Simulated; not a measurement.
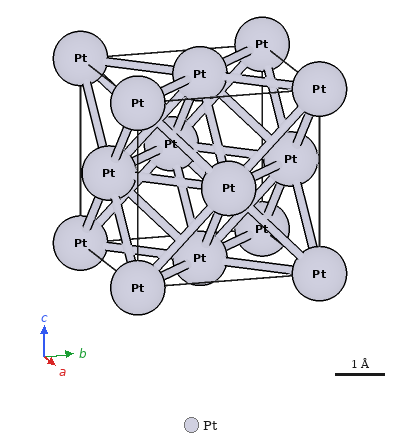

*The structure as given in the input (ball-and-stick view of the cell 4 times as large as that of the calculation, set on its symmetry axes, seen slightly off an axis). An atom can appear more than once, as a periodic image.*

Near neighbours in the periodic cell (some may lie outside the picture): Pt has 12 Pt at 2.77 Å.

## Single-point calculation, with input and output: Pt

The run: single-point calculation of Pt (Fm-3m, 1 atom in the cell). Method and program: DFT LDA, scalar-relativistic, plane waves, PAW, PAW set soft_1, no spin polarisation.

The structure derives from an entry of the Crystallography Open Database.

The input:
```yaml
crystal:
  lattice:
    - [0.0, 1.9579, 1.9579]
    - [1.9579, 0.0, 1.9579]
    - [1.9579, 1.9579, 0.0]
  atoms:
    - { symbol: Pt, position: [0.0, 0.0, 0.0] }
basis:
  ecutwfc: 420
kpoints:
  mp_grid: { grid: [8, 8, 8] }
hamiltonian:
  xc: lda
  pseudopotentials: { kind: paw, paw: { folder: soft_1 } }
scf:
  occupations: { method: gaussian, width: 0.1 }
output:
  forces: true
  stress: true
  eigenvalues: true
```

Hardware: 1 thread of Intel Xeon (Granite Rapids), 32 GiB of memory available, shared host.

Launch command:
```bash
dft run input.yaml --threads 1 --pin off --max-ram 3072MiB --backend cpu --events-out ev --progress --plain --runs-dir out
```

Output:
```
Warning: [file] the record states the generating functional pbe (its physics header spells it `PBE`), which answers neither for hamiltonian.xc's functional nor for the lda family's — results may be inconsistent (PPs are generated against a specific XC)
Engine: dft, x86_64-unknown-linux-gnu
Pseudopotentials: kind: paw
Pseudopotential: Pt, paw, valence charge 18, recommended cutoff 420 eV (normal), [file]
Functional definition: SPW92
  exchange = slater_x
  correlation = pw_c
Crystal: 1 atoms, lattice volume = 15.011 Å³
Basis set: ecut = 420 eV, 283 PW (Γ)
Bands: 13, of which v1, the nominal top of the filled ones, is band 9 counted from 1 (8 counted from 0)
Symmetry: 48 space group operations
Space group: Fm-3m (ITA 225), of the structure as read, at distance tolerance 2.5e-5 Å
k-points: 29 of 512
Non-local potential: Pt, projectors of the file, l = 0: 3, l = 1: 2, l = 2: 2, l = 3: 1
PAW form: soft (Blöchl's): semilocal exchange-correlation on the pseudo side does not see the compensation charge
PAW frozen core: Pt, regenerated for the run's functional, and the local potential with it (the file was generated under x = pbe(κ = 0.804, μ = 0.2195149727645171), c = pbe(β = 0.06672455060314922))
PAW one-centre angular grid: Pt, 590 points (default); XC on 64 Gauss nodes
Initial density: superposition of atomic densities (chi_scale 0.1, normalization cell)
Initial wavefunctions: pseudopotential atomic-orbital guess
Functional: x = slater, c = lda
SCF iter   1: F=—  HF=-12246.711355 eV  |F-HF|=—  |Δ(HF+E_count)|=         —  Δρ=9.46e-2  dr2=1.25e0  ethr=3.10e-3  ⟨swp⟩=5.0  Hψ=1898  notcnv=0
preconditioner: auto → none  [metal: Δε(μ)=0.055 eV  Ē_g=13.965 eV  σ=0.100 eV  W_gap=0.30  n_scr=8 (ndim 8)  ℏωp=30.3 eV  f_vac=0.000  D(μ)=1.47/eV (n_scr^D=14)  sad-step TF]
SCF iter   2: F=—  HF=-12246.346761 eV  |F-HF|=—  |Δ(HF+E_count)|=   3.65e-1  Δρ=4.35e-2  dr2=2.48e-1  ethr=3.10e-3  ⟨swp⟩=2.4  Hψ=767  notcnv=0  defer=4
SCF iter   3: F=—  HF=-12246.264361 eV  |F-HF|=—  |Δ(HF+E_count)|=   8.24e-2  Δρ=4.57e-3  dr2=1.15e-3  ethr=1.38e-3  ⟨swp⟩=2.0  Hψ=617  notcnv=0  defer=4
SCF iter   4: F=—  HF=-12246.265218 eV  |F-HF|=—  |Δ(HF+E_count)|=   8.56e-4  Δρ=2.38e-4  dr2=5.86e-6  ethr=6.41e-6  ⟨swp⟩=2.1  Hψ=638  notcnv=0  defer=4
SCF iter   5: F=—  HF=-12246.265227 eV  |F-HF|=—  |Δ(HF+E_count)|=   9.18e-6  Δρ=2.36e-5  dr2=7.10e-8  ethr=5.56e-10  ⟨swp⟩=7.2  Hψ=1973  notcnv=0
SCF iter   6: F=-12246.265227 eV  HF=-12246.265227 eV  |F-HF|=1.30e-9  |Δ(HF+E_count)|=   1.66e-8  Δρ=3.49e-6  dr2=1.57e-9  ethr=3.95e-10  ⟨swp⟩=2.2  Hψ=1275  notcnv=0
SCF 1 converged in 6 iterations: F = -12246.265227 eV  dr2 = 1.57e-9
  greatest PAW one-centre occupation: 1.000 electrons in one spin orbital (limit 2), on the Pt atom at site 0 (counted from 0), in its partial waves of l = 0
SCF converged after 6 iterations
Free energy (F): -12246.265227 eV
Harris-Foulkes:  -12246.265227 eV  (|F-HF|=1.30e-9)
Internal energy: -12246.256410 eV  (E = F + TS)
E sigma→0 (E₀):  -12246.260818 eV
Entropy (-TS):   -0.008817 eV (-8.817 meV/atom)
Fermi energy:    23.111747 eV
--- Per-component energies (eV) ---
  E_band       = -134.072144
  E_kinetic    = 597.053094
  E_local      = -1423.784169  (includes V_loc(G=0)·N_el)
  E_nonlocal   = 210.896723
  E_hartree    = 538.441151
  E_xc         = -231.246650
  E_vxc        = -271.398416  (∫ρ·V_xc dr)
  E_paw        = -9206.761529  (= ΣΔE_a)
  E_vpaw       = -323.724614  (= ΣTr[D̂ρ^β])
  E_aug_tail   = 0.001079  (compensation charges beyond the density's cutoff)
  E_ewald      = -2731.320018
  E_core_change = 0.463908  (= ΣΔE_core)
  E_smearing   = -0.008817  (= −TS)
  E_closure    = 0.000000  (closes the sum)
  Σ components = -12246.265227   (vs F -12246.265227, Δ=0.00e0)
--- Forces (eV/Å), atoms counted from 1 ---
  atom   1  Pt     0.00000000     0.00000000    -0.00000000
  max |Σ_I F_I| component: 2.88e-32 eV/Å
--- Stress (GPa, compression-positive) ---
       -5.585430      -0.000000       0.000000
       -0.000000      -5.585430      -0.000000
       -0.000000      -0.000000      -5.585430
  P = ⅓ Tr σ = -5.5854 GPa (-55.854 kbar)
--- Band table (eV; the first three rows and the last of 29) ---
  k-point 0: bands = ["-75.6053", "-29.4031", "-29.4031", "-29.4031", "12.8209", "19.2994", "19.2994", "19.2994", "21.5031", "21.5031", "37.8232", "42.7245", "42.7245"]
  k-point 1: bands = ["-75.6003", "-29.4752", "-29.4134", "-29.4134", "13.4373", "19.0571", "19.5219", "19.5219", "21.4010", "21.4010", "38.7135", "40.2909", "43.6573"]
  k-point 2: bands = ["-75.5884", "-29.6471", "-29.4384", "-29.4384", "14.8819", "18.9544", "19.6832", "19.6832", "21.6788", "21.6788", "36.4681", "39.5608", "45.7426"]
  k-point 28: bands = ["-75.5604", "-29.7234", "-29.7234", "-29.5885", "17.4359", "18.5389", "18.5389", "21.1197", "23.6430", "30.1971", "31.4387", "31.4387", "35.2689"]
```

Key numbers:

- outcome: converged
- space group (tolerance 0.01 Å): Fm-3m (225)
- electrons treated: 18
- free energy: −12246.2652 eV
- Fermi energy: 23.112 eV
- gap on the k-point mesh: none (metallic)
- pressure: −5.59 GPa
- largest force (length of the vector): under 0.001 eV/Å
- peak memory: 0.31 GiB

Warnings of the run: the PAW datasets were made with another functional. Spin–orbit coupling is left out, which matters for Pt. The cell is under a tension of 5.6 GPa at this level, so it is not at its equilibrium volume.
